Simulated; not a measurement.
## Be (P6_3/mmc, 2 atoms in the cell): in-plane stress against strain, fitted and tested on a withheld row

System: Be (P6_3/mmc, 2 atoms in the cell), 2 Be in the cell. From the study “Be (P6_3/mmc, 2 atoms in the cell): modes against biaxial strain in the (0001) plane, that of a and b”.

Method: DFT PBEsol, scalar-relativistic, plane waves, PAW; PAW set soft_1. Settings shared by all rows: cutoff 420 eV. The PAW files were made for PBE; the program adapts parts of them to the functional of the run, but their partial waves stay those of PBE, an approximation that was not tested in this session. Only the zone centre was solved, so an instability at another wavevector cannot show here.

Stress is positive in compression; energies are extrapolated to zero smearing, and E0 is that at rest; the edges not held and the atoms are relaxed in each cell; all runs use 24×24×12 k points and Methfessel-Paxton smearing of 0.2 eV.

The table, with one value held back:

| strain (%) | in-plane stress (GPa) |
| --- | --- |
| -4 | 16.46 |
| -3 | 11.79 |
| -2 | 7.52 |
| -1 | 3.59 |
| 0 | 0.01 |
| 1 | ? |
| 2 | -6.20 |
| 3 | -8.86 |
| 4 | -11.25 |

**Question.** What in-plane stress should the row at strain = 1 % hold? Fit a suitable law to the other rows.

**Law.** Hooke's law makes the stress proportional to the strain at first, and higher-order elasticity bends the line, so a cubic is fitted; stress is positive in compression. In symbols, σ = c0 + c1 x + c2 x² + c3 x³, x in %, with in-plane stress in GPa.

**Fit.** Least squares on 8 rows gives c0 = 0.0093031, c1 = -3.4165, c2 = 0.16214 and c3 = -0.0029362.

| strain (%) | computed | fit | computed − fit |
| --- | --- | --- | --- |
| -4 | 16.46 | 16.457 | 0.003 |
| -3 | 11.79 | 11.797 | -0.007 |
| -2 | 7.52 | 7.514 | 0.006 |
| -1 | 3.59 | 3.591 | -0.001 |
| 0 | 0.01 | 0.009 | 0.001 |
| 2 | -6.20 | -6.199 | -0.001 |
| 3 | -8.86 | -8.860 | 0.000 |
| 4 | -11.25 | -11.250 | 0.000 |

The slope at zero strain gives a biaxial modulus of −100 c1 = 342 GPa in the (0001) plane, that of a and b.

**Prediction.** At strain = 1 % the law predicts -3.248 GPa. The computed value is -3.24 GPa, 0.008 above the prediction. The row lies between fitted rows, so this is an interpolation. The miss is 2.3 times the rms residual of the fit, 0.003.

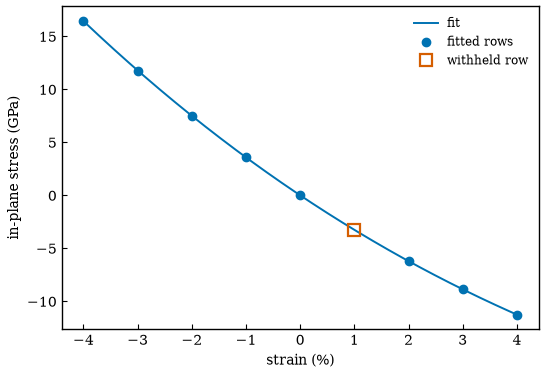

The rows, the fitted law and the withheld row.

Wall times in the study that this comes from, which may hold more runs than are used here (PBEsol, Be, 2 atoms, cutoff 420 eV), all on 4 threads of Arm Neoverse V1, shared host:

| run | k-mesh | runs | wall time |
| --- | --- | --- | --- |
| cell relaxation | 21×21×12 | 1 | 4.5 s |
| cell relaxation | 24×24×12 | 9 | 3.6 to 3.9 s each |
| DFPT phonons | 24×24×12 | 9 | 6 to 6.7 s each |

[Hosts, paths, dates, database ids (printed as entryN), source tags and the programs' standing remarks are cut or masked in the printed files.]
